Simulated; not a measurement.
# Li₂TeO₃: crystal structure

Li₂TeO₃ in the monoclinic space group C2/m, with a = 4.709 Å, b = 9.516 Å, c = 13.186 Å and β = 94.4°. This is the relaxed structure, by LDA.

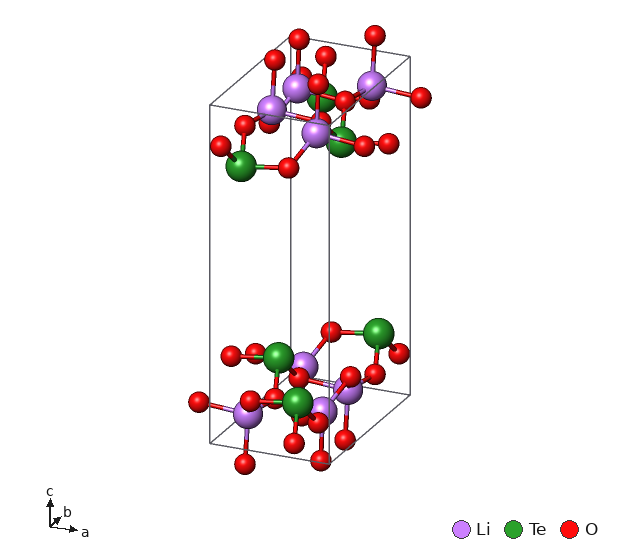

Thin lines mark the conventional cell. Atoms beyond the cell are drawn where they complete the neighbours of those inside.

Around each Li lie four O, 1.89–1.94 Å away. Around each Te lie three O, 1.86–1.87 Å away. The bonds drawn link the atoms into layers; none run from one layer to the next.

With 4 formula units in a cell of 589.2 Å³ the density is 2.14 g/cm³. The structure is taken as given: this run doesn't tell whether it is the form that the compound takes at room conditions.

Cost of the run (cell relaxation, LDA, Li2TeO3, 12 atoms, k-mesh 6×6×3, cutoff 420 eV): 2.1 min of wall time on 4 threads of Intel Xeon Platinum 8375C at 2.90GHz (Ice Lake), shared host.
